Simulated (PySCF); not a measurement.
# C₆H₅O−: a look at the electrons, part 3 of 4

For C₆H₅O−, the scripts below analyse its density (charges, bond critical points, surface potential), measure its response to a uniform field and compute its lowest excited states.

PySCF 2.14.0; Gaussian basis, gas phase.

### Step 4. Response to an electric field (PBE0/6-31+g*)

Contents of input.py:

```python
import numpy as np
from pyscf import gto, scf, dft
from pyscf.scf import atom_ks, atom_hf
from scipy.linalg import block_diag

def solve(mol, dm0=None, hcore=None):
    mf = (dft.UKS if mol.spin else dft.RKS)(mol, xc='pbe0')
    mf.grids.level = 3
    mf = mf.density_fit(auxbasis='def2-universal-jkfit')
    mf.conv_tol, mf.max_cycle = 1e-8, 80
    if hcore is not None:
        mf.get_hcore = lambda *args: hcore
    mf.kernel(dm0)
    if not mf.converged:
        mf = mf.newton().run(mf.mo_coeff, mf.mo_occ, max_cycle=30)
    assert mf.converged, 'SCF not converged'
    return mf

mol = gto.M(atom='''
O      2.32393     0.00004     0.00000
C      1.06266    -0.00001     0.00000
C      0.28437    -1.20238     0.00000
C     -1.08794    -1.19248     0.00000
C     -1.80183    -0.00001     0.00000
C     -1.08799     1.19243     0.00000
C      0.28431     1.20239     0.00000
H      0.81944    -2.14719     0.00000
H     -1.63223    -2.13651     0.00000
H     -2.88713     0.00003     0.00000
H     -1.63233     2.13644     0.00000
H      0.81935     2.14722     0.00000
''', basis='6-31+g*', charge=-1, spin=0, verbose=4)
field = np.array([-0.0, -0.002, -0.0])  # atomic units
mol.set_common_orig(mol.atom_charges() @ mol.atom_coords() / mol.atom_charges().sum())
mf = solve(mol)
out = dict(dm0=mf.make_rdm1(), d0=mf.dip_moment(unit='AU'), e0=mf.e_tot)
for name, sign in (('p', 1), ('m', -1)):
    h = mf.get_hcore() + sign * np.einsum('x,xij->ij', field, mol.intor('int1e_r'))
    mi = solve(mol, mf.make_rdm1(), h)
    out.update({'dm' + name: mi.make_rdm1(), 'd' + name: mi.dip_moment(unit='AU'), 'e' + name: mi.e_tot})
# spherically averaged free atoms, for the promolecule
atm = atom_ks.get_atm_nrks(mol, xc='pbe0')
pro = block_diag(*[(atm[a[0]][2] * atm[a[0]][3]) @ atm[a[0]][2].T for a in mol._atom])
np.savez('result.npz', pro=pro, **out)
```

The run is started by

```sh
> OMP_NUM_THREADS=1 python input.py
```

Log:

```text
[ENV] PYSCF_TMPDIR <dir>
[ENV] PYSCF_MAX_MEMORY 1375
[INPUT] verbose = 4
[INPUT] num. atoms = 12
[INPUT] num. electrons = 50
[INPUT] charge = -1
[INPUT] spin (= nelec alpha-beta = 2S) = 0
[INPUT] symmetry False subgroup None
[INPUT] Mole.unit = angstrom
[INPUT] Symbol           X                Y                Z      unit          X                Y                Z       unit  Magmom
[INPUT]  1 O      2.323930000000   0.000040000000   0.000000000000 AA    4.391591232660   0.000075589045   0.000000000000 Bohr   0.0
[INPUT]  2 C      1.062660000000  -0.000010000000   0.000000000000 AA    2.008136363530  -0.000018897261   0.000000000000 Bohr   0.0
[INPUT]  3 C      0.284370000000  -1.202380000000   0.000000000000 AA    0.537381418043  -2.272168897655   0.000000000000 Bohr   0.0
[INPUT]  4 C     -1.087940000000  -1.192480000000   0.000000000000 AA   -2.055908639959  -2.253460609021   0.000000000000 Bohr   0.0
[INPUT]  5 C     -1.801830000000  -0.000010000000   0.000000000000 AA   -3.404965223025  -0.000018897261   0.000000000000 Bohr   0.0
[INPUT]  6 C     -1.087990000000   1.192430000000   0.000000000000 AA   -2.056003126266   2.253366122715   0.000000000000 Bohr   0.0
[INPUT]  7 C      0.284310000000   1.202390000000   0.000000000000 AA    0.537268034475   2.272187794916   0.000000000000 Bohr   0.0
[INPUT]  8 H      0.819440000000  -2.147190000000   0.000000000000 AA    1.548517175514  -4.057601037405   0.000000000000 Bohr   0.0
[INPUT]  9 H     -1.632230000000  -2.136510000000   0.000000000000 AA   -3.084467672299  -4.037418762395   0.000000000000 Bohr   0.0
[INPUT] 10 H     -2.887130000000   0.000030000000   0.000000000000 AA   -5.455884986016   0.000056691784   0.000000000000 Bohr   0.0
[INPUT] 11 H     -1.632330000000   2.136440000000   0.000000000000 AA   -3.084656644911   4.037286481566   0.000000000000 Bohr   0.0
[INPUT] 12 H      0.819350000000   2.147220000000   0.000000000000 AA    1.548347100162   4.057657729189   0.000000000000 Bohr   0.0

nuclear repulsion = 261.611921570105
number of shells = 66
number of NR pGTOs = 237
number of NR cGTOs = 136
basis = 6-31+g*
ecp = {}

******** <class 'pyscf.df.df_jk.DFRKS'> ********
method = DFRKS
initial guess = minao
damping factor = 0
level_shift factor = 0
DIIS = <class 'pyscf.scf.diis.CDIIS'>
diis_start_cycle = 1
diis_space = 8
diis_damp = 0
SCF conv_tol = 1e-08
SCF conv_tol_grad = None
SCF max_cycles = 80
direct_scf = False
XC library pyscf.dft.libxc version 7.0.0
    S. Lehtola, C. Steigemann, M. J.T. Oliveira, and M. A.L. Marques.,  SoftwareX 7, 1–5 (2018)
XC functionals = pbe0
    C. Adamo and V. Barone.,  J. Chem. Phys. 110, 6158 (1999)
    M. Ernzerhof and G. E. Scuseria.,  J. Chem. Phys. 110, 5029 (1999)
radial grids:
    Treutler-Ahlrichs [JCP 102, 346 (1995); DOI:10.1063/1.469408] (M4) radial grids

becke partition: Becke, JCP 88, 2547 (1988); DOI:10.1063/1.454033
pruning grids: <function nwchem_prune at 0xe97de6253600>
grids dens level: 3
symmetrized grids: False
atomic radii adjust function: <function treutler_atomic_radii_adjust at 0xe97de6288540>
small_rho_cutoff = 0
Set gradient conv threshold to 0.0001
Initial guess from minao.
tot grids = 147832
******** <class 'pyscf.df.df.DF'> ********
auxbasis = def2-universal-jkfit
init E= -307.664412409466
  HOMO = -0.259792168172596  LUMO = -0.0788670415016366  gap/eV = 4.92322
cycle= 1 E= -306.369548126853  delta_E= 1.29  |g|= 0.86  |ddm|= 9.49
  HOMO = 0.137608361625069  LUMO = 0.146517765145922  gap/eV = 0.24244
cycle= 2 E= -303.577162367275  delta_E= 2.79  |g|=  2.7  |ddm|=  314
  HOMO = -0.0231429912608654  LUMO = 0.146048651406896  gap/eV = 4.60394
cycle= 3 E= -306.450327676505  delta_E= -2.87  |g|= 0.57  |ddm|=  314
  HOMO = -0.0376462449709165  LUMO = 0.134544981696829  gap/eV = 4.68556
cycle= 4 E= -306.543903205059  delta_E= -0.0936  |g|= 0.198  |ddm|= 3.61
  HOMO = -0.0191733177933155  LUMO = 0.136794451999991  gap/eV = 4.24410
cycle= 5 E= -306.552449309639  delta_E= -0.00855  |g|= 0.0884  |ddm|= 2.33
  HOMO = -0.0123052521872125  LUMO = 0.137947303172592  gap/eV = 4.08858
cycle= 6 E= -306.554252977535  delta_E= -0.0018  |g|= 0.0305  |ddm|= 1.02
  HOMO = -0.0137679049313304  LUMO = 0.139740853526306  gap/eV = 4.17719
cycle= 7 E= -306.554497591648  delta_E= -0.000245  |g|= 0.00259  |ddm|= 0.25
  HOMO = -0.0139550096853855  LUMO = 0.139615906838858  gap/eV = 4.17888
cycle= 8 E= -306.554499447378  delta_E= -1.86e-06  |g|= 0.000586  |ddm|= 0.0286
  HOMO = -0.0139855772864523  LUMO = 0.139623104073798  gap/eV = 4.17991
cycle= 9 E= -306.554499515162  delta_E= -6.78e-08  |g|= 0.000449  |ddm|= 0.00903
  HOMO = -0.013977470070738  LUMO = 0.13962808907596  gap/eV = 4.17982
cycle= 10 E= -306.554499561274  delta_E= -4.61e-08  |g|= 9.56e-05  |ddm|= 0.00341
  HOMO = -0.013985004918335  LUMO = 0.13963126441662  gap/eV = 4.18011
cycle= 11 E= -306.554499563878  delta_E= -2.6e-09  |g|= 1.77e-05  |ddm|= 0.00348
  HOMO = -0.0139829275505847  LUMO = 0.139632352029468  gap/eV = 4.18008
Extra cycle  E= -306.554499563796  delta_E= 8.28e-11  |g|= 2.6e-05  |ddm|= 0.000296
converged SCF energy = -306.554499563796

WARN: System has nonzero charge -1; the dipole moment is origin-dependent.
Location of origin: [0. 0. 0.]

Dipole moment(X, Y, Z, A.U.): -1.83592, -0.00006,  0.00000

******** <class 'pyscf.df.df_jk.DFRKS'> ********
method = DFRKS
initial guess = minao
damping factor = 0
level_shift factor = 0
DIIS = <class 'pyscf.scf.diis.CDIIS'>
diis_start_cycle = 1
diis_space = 8
diis_damp = 0
SCF conv_tol = 1e-08
SCF conv_tol_grad = None
SCF max_cycles = 80
direct_scf = False
XC library pyscf.dft.libxc version 7.0.0
    S. Lehtola, C. Steigemann, M. J.T. Oliveira, and M. A.L. Marques.,  SoftwareX 7, 1–5 (2018)
XC functionals = pbe0
    C. Adamo and V. Barone.,  J. Chem. Phys. 110, 6158 (1999)
    M. Ernzerhof and G. E. Scuseria.,  J. Chem. Phys. 110, 5029 (1999)
radial grids:
    Treutler-Ahlrichs [JCP 102, 346 (1995); DOI:10.1063/1.469408] (M4) radial grids

becke partition: Becke, JCP 88, 2547 (1988); DOI:10.1063/1.454033
pruning grids: <function nwchem_prune at 0xe97de6253600>
grids dens level: 3
symmetrized grids: False
atomic radii adjust function: <function treutler_atomic_radii_adjust at 0xe97de6288540>
small_rho_cutoff = 0
Overwritten attributes  get_hcore  of <class 'pyscf.df.df_jk.DFRKS'>
Set gradient conv threshold to 0.0001
tot grids = 147832
******** <class 'pyscf.df.df.DF'> ********
auxbasis = def2-universal-jkfit
init E= -306.554499682417
  HOMO = -0.0139813910069431  LUMO = 0.134400898466724  gap/eV = 4.03769
cycle= 1 E= -306.554581580244  delta_E= -8.19e-05  |g|= 0.0168  |ddm|=  1.3
  HOMO = -0.0140537993206085  LUMO = 0.136484716560173  gap/eV = 4.09636
cycle= 2 E= -306.554411505145  delta_E= 0.00017  |g|= 0.0296  |ddm|= 0.398
  HOMO = -0.014035350151675  LUMO = 0.135770296828536  gap/eV = 4.07642
cycle= 3 E= -306.554681923497  delta_E= -0.00027  |g|= 0.00146  |ddm|= 0.119
  HOMO = -0.0140264765917064  LUMO = 0.13562604835101  gap/eV = 4.07225
cycle= 4 E= -306.554682614913  delta_E= -6.91e-07  |g|= 0.000233  |ddm|= 0.0254
  HOMO = -0.0140320619026055  LUMO = 0.135622693572269  gap/eV = 4.07231
cycle= 5 E= -306.554682625526  delta_E= -1.06e-08  |g|= 0.000144  |ddm|= 0.0051
  HOMO = -0.0140325034196049  LUMO = 0.135621157204325  gap/eV = 4.07228
cycle= 6 E= -306.554682630524  delta_E= -5e-09  |g|= 2.69e-05  |ddm|= 0.00326
  HOMO = -0.0140294957179439  LUMO = 0.135622350880268  gap/eV = 4.07223
Extra cycle  E= -306.554682630155  delta_E= 3.69e-10  |g|= 5.07e-05  |ddm|= 0.00146
converged SCF energy = -306.554682630155

WARN: System has nonzero charge -1; the dipole moment is origin-dependent.
Location of origin: [0. 0. 0.]

Dipole moment(X, Y, Z, A.U.): -1.83602, -0.18296,  0.00000

******** <class 'pyscf.df.df_jk.DFRKS'> ********
method = DFRKS
initial guess = minao
damping factor = 0
level_shift factor = 0
DIIS = <class 'pyscf.scf.diis.CDIIS'>
diis_start_cycle = 1
diis_space = 8
diis_damp = 0
SCF conv_tol = 1e-08
SCF conv_tol_grad = None
SCF max_cycles = 80
direct_scf = False
XC library pyscf.dft.libxc version 7.0.0
    S. Lehtola, C. Steigemann, M. J.T. Oliveira, and M. A.L. Marques.,  SoftwareX 7, 1–5 (2018)
XC functionals = pbe0
    C. Adamo and V. Barone.,  J. Chem. Phys. 110, 6158 (1999)
    M. Ernzerhof and G. E. Scuseria.,  J. Chem. Phys. 110, 5029 (1999)
radial grids:
    Treutler-Ahlrichs [JCP 102, 346 (1995); DOI:10.1063/1.469408] (M4) radial grids

becke partition: Becke, JCP 88, 2547 (1988); DOI:10.1063/1.454033
pruning grids: <function nwchem_prune at 0xe97de6253600>
grids dens level: 3
symmetrized grids: False
atomic radii adjust function: <function treutler_atomic_radii_adjust at 0xe97de6288540>
small_rho_cutoff = 0
Set gradient conv threshold to 0.0001
tot grids = 147832
******** <class 'pyscf.df.df.DF'> ********
auxbasis = def2-universal-jkfit
init E= -306.554499445175
  HOMO = -0.013980974632855  LUMO = 0.134401214598773  gap/eV = 4.03769
cycle= 1 E= -306.554581365785  delta_E= -8.19e-05  |g|= 0.0168  |ddm|=  1.3
  HOMO = -0.0140540069825197  LUMO = 0.136484913913332  gap/eV = 4.09637
cycle= 2 E= -306.554411362048  delta_E= 0.00017  |g|= 0.0296  |ddm|= 0.398
  HOMO = -0.0140351720654568  LUMO = 0.135770580900833  gap/eV = 4.07642
cycle= 3 E= -306.554681675242  delta_E= -0.00027  |g|= 0.00146  |ddm|= 0.119
  HOMO = -0.0140262993600957  LUMO = 0.135626329769874  gap/eV = 4.07226
cycle= 4 E= -306.554682366628  delta_E= -6.91e-07  |g|= 0.000233  |ddm|= 0.0255
  HOMO = -0.0140318972707938  LUMO = 0.135622982724136  gap/eV = 4.07232
cycle= 5 E= -306.554682377239  delta_E= -1.06e-08  |g|= 0.000144  |ddm|= 0.0051
  HOMO = -0.0140323164489948  LUMO = 0.135621438268538  gap/eV = 4.07229
cycle= 6 E= -306.554682382233  delta_E= -4.99e-09  |g|= 2.67e-05  |ddm|= 0.00326
  HOMO = -0.0140293406866716  LUMO = 0.135622642546104  gap/eV = 4.07224
Extra cycle  E= -306.554682381869  delta_E= 3.63e-10  |g|= 5.03e-05  |ddm|= 0.00145
converged SCF energy = -306.554682381869

WARN: System has nonzero charge -1; the dipole moment is origin-dependent.
Location of origin: [0. 0. 0.]

Dipole moment(X, Y, Z, A.U.): -1.83602,  0.18284,  0.00000
Spherically averaged atomic KS for {'O', 'C', 'H'}

******** <class 'pyscf.scf.atom_ks.AtomSphAverageRKS'> ********
method = AtomSphAverageRKS
initial guess = vsap
damping factor = 0
level_shift factor = 0
diis_start_cycle = 1
diis_space = 12
SCF conv_tol = 1e-09
SCF conv_tol_grad = None
SCF max_cycles = 50
direct_scf = True
direct_scf_tol = 1e-13
XC library pyscf.dft.libxc version 7.0.0
    S. Lehtola, C. Steigemann, M. J.T. Oliveira, and M. A.L. Marques.,  SoftwareX 7, 1–5 (2018)
XC functionals = pbe0
    C. Adamo and V. Barone.,  J. Chem. Phys. 110, 6158 (1999)
    M. Ernzerhof and G. E. Scuseria.,  J. Chem. Phys. 110, 5029 (1999)
radial grids:
    Treutler-Ahlrichs [JCP 102, 346 (1995); DOI:10.1063/1.469408] (M4) radial grids

becke partition: Becke, JCP 88, 2547 (1988); DOI:10.1063/1.454033
pruning grids: <function nwchem_prune at 0xe97de6253600>
grids dens level: 3
symmetrized grids: False
atomic radii adjust function: <function treutler_atomic_radii_adjust at 0xe97de6288540>
User specified grid scheme (100, 434)
small_rho_cutoff = 0
Set gradient conv threshold to 3.16228e-05
tot grids = 24752
init E= 186.803838944636
cycle= 1 E= 186.802272357566  delta_E= -0.00157  |g|=    0  |ddm|= 0.128
cycle= 2 E= 186.802060012638  delta_E= -0.000212  |g|=    0  |ddm|= 0.0885
cycle= 3 E= 186.800865402745  delta_E= -0.00119  |g|=    0  |ddm|= 0.0445
cycle= 4 E= 186.80086497043  delta_E= -4.32e-07  |g|=    0  |ddm|= 0.00377
cycle= 5 E= 186.800862835436  delta_E= -2.13e-06  |g|=    0  |ddm|= 0.00189
cycle= 6 E= 186.800862834577  delta_E= -8.59e-10  |g|=    0  |ddm|= 0.000168
Extra cycle  E= 186.800862833867  delta_E= -7.1e-10  |g|=    0  |ddm|= 0.000154
Atomic HF for atom  O  converged. SCF energy = 186.800862833867

******** <class 'pyscf.scf.atom_ks.AtomSphAverageRKS'> ********
method = AtomSphAverageRKS
initial guess = vsap
damping factor = 0
level_shift factor = 0
diis_start_cycle = 1
diis_space = 12
SCF conv_tol = 1e-09
SCF conv_tol_grad = None
SCF max_cycles = 50
direct_scf = True
direct_scf_tol = 1e-13
XC library pyscf.dft.libxc version 7.0.0
    S. Lehtola, C. Steigemann, M. J.T. Oliveira, and M. A.L. Marques.,  SoftwareX 7, 1–5 (2018)
XC functionals = pbe0
    C. Adamo and V. Barone.,  J. Chem. Phys. 110, 6158 (1999)
    M. Ernzerhof and G. E. Scuseria.,  J. Chem. Phys. 110, 5029 (1999)
radial grids:
    Treutler-Ahlrichs [JCP 102, 346 (1995); DOI:10.1063/1.469408] (M4) radial grids

becke partition: Becke, JCP 88, 2547 (1988); DOI:10.1063/1.454033
pruning grids: <function nwchem_prune at 0xe97de6253600>
grids dens level: 3
symmetrized grids: False
atomic radii adjust function: <function treutler_atomic_radii_adjust at 0xe97de6288540>
User specified grid scheme (100, 434)
small_rho_cutoff = 0
Set gradient conv threshold to 3.16228e-05
tot grids = 24752
init E= 224.02205994222
cycle= 1 E= 223.970631753158  delta_E= -0.0514  |g|=    0  |ddm|= 0.661
cycle= 2 E= 223.956228674778  delta_E= -0.0144  |g|=    0  |ddm|= 0.451
cycle= 3 E= 223.940881976556  delta_E= -0.0153  |g|=    0  |ddm|= 0.222
cycle= 4 E= 223.940498736241  delta_E= -0.000383  |g|=    0  |ddm|= 0.0678
cycle= 5 E= 223.940179350786  delta_E= -0.000319  |g|=    0  |ddm|= 0.0336
cycle= 6 E= 223.940169350645  delta_E= -1e-05  |g|=    0  |ddm|= 0.0108
cycle= 7 E= 223.940161259539  delta_E= -8.09e-06  |g|=    0  |ddm|= 0.00538
cycle= 8 E= 223.940161000577  delta_E= -2.59e-07  |g|=    0  |ddm|= 0.00173
cycle= 9 E= 223.940160792038  delta_E= -2.09e-07  |g|=    0  |ddm|= 0.000864
cycle= 10 E= 223.94016078534  delta_E= -6.7e-09  |g|=    0  |ddm|= 0.000278
cycle= 11 E= 223.940160779949  delta_E= -5.39e-09  |g|=    0  |ddm|= 0.000139
cycle= 12 E= 223.940160779697  delta_E= -2.53e-10  |g|=    0  |ddm|= 1.44e-05
Extra cycle  E= 223.94016077966  delta_E= -3.68e-11  |g|=    0  |ddm|= 2.06e-05
Atomic HF for atom  C  converged. SCF energy = 223.94016077966

******** <class 'pyscf.scf.atom_ks.AtomSphAverageRKS'> ********
method = AtomSphAverageRKS
initial guess = vsap
damping factor = 0
level_shift factor = 0
diis_start_cycle = 1
diis_space = 12
SCF conv_tol = 1e-09
SCF conv_tol_grad = None
SCF max_cycles = 50
direct_scf = True
direct_scf_tol = 1e-13
XC library pyscf.dft.libxc version 7.0.0
    S. Lehtola, C. Steigemann, M. J.T. Oliveira, and M. A.L. Marques.,  SoftwareX 7, 1–5 (2018)
XC functionals = pbe0
    C. Adamo and V. Barone.,  J. Chem. Phys. 110, 6158 (1999)
    M. Ernzerhof and G. E. Scuseria.,  J. Chem. Phys. 110, 5029 (1999)
radial grids:
    Treutler-Ahlrichs [JCP 102, 346 (1995); DOI:10.1063/1.469408] (M4) radial grids

becke partition: Becke, JCP 88, 2547 (1988); DOI:10.1063/1.454033
pruning grids: <function nwchem_prune at 0xe97de6253600>
grids dens level: 3
symmetrized grids: False
atomic radii adjust function: <function treutler_atomic_radii_adjust at 0xe97de6288540>
User specified grid scheme (100, 434)
small_rho_cutoff = 0
Set gradient conv threshold to 3.16228e-05
tot grids = 26240
init E= 261.18467158236
cycle= 1 E= 261.180302834632  delta_E= -0.00437  |g|=    0  |ddm|= 0.135
cycle= 2 E= 261.180301786258  delta_E= -1.05e-06  |g|=    0  |ddm|= 0.00206
cycle= 3 E= 261.180301785365  delta_E= -8.94e-10  |g|=    0  |ddm|= 6.02e-05
Extra cycle  E= 261.180301785364  delta_E= -7.39e-13  |g|=    0  |ddm|= 1.74e-06
Atomic HF for atom  H  converged. SCF energy = 261.180301785364
```

Wall time 42 s (1 thread of Arm Neoverse V2, shared host); peak memory 0.65 GiB.

### Step 5. What the saved matrices give

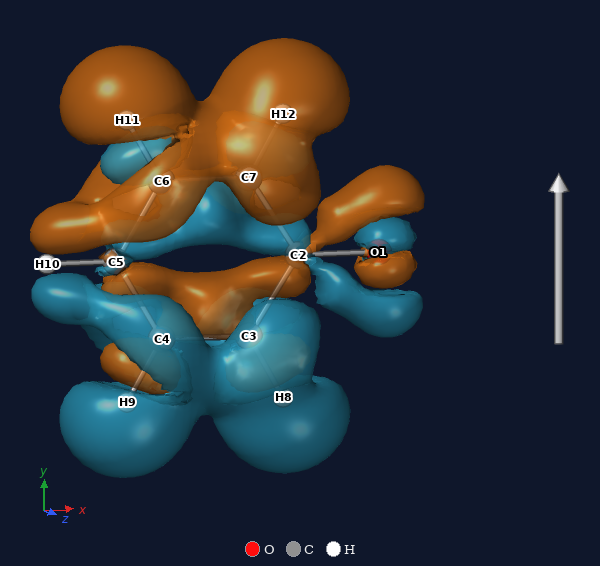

Change of the electron density in a uniform field of 0.10 V/Å along +y (arrow), surfaces at ±0.0005 e/Å³ (light blue: gain, orange: loss).

> How large is the response?

The induced dipole is 0.46 D (along the field); α along this axis, from the fields in both directions, is 91 bohr³ (13.6 Å³).

(Part 3 of 4 ends here.)
